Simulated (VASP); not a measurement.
# Nb: electron bands

Nb (space group Im3̄m, No. 229), with a = 3.239 Å. The bands below were computed with LDA in VASP (10 × 10 × 10 k-points). Zero is the Fermi level.

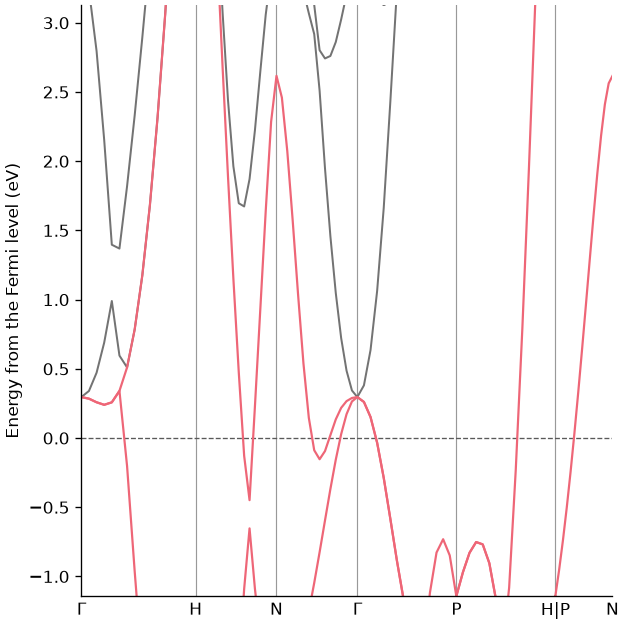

There is no gap: two bands pass through the Fermi level on the path. The lowest of them runs from −4.12 eV at H to 0.34 eV between Γ and H (about 33 % of the way from Γ). Another, higher up, runs from −1.55 eV between P and Γ (about 33 % of the way from P) to 6.01 eV at H.

The run (VASP, SCF and bands, LDA, Nb, 1 atom, k-mesh 10×10×10, cutoff 400 eV) took 4.8 s on 2 MPI ranks of Intel Xeon 6975P-C (Granite Rapids), shared host.
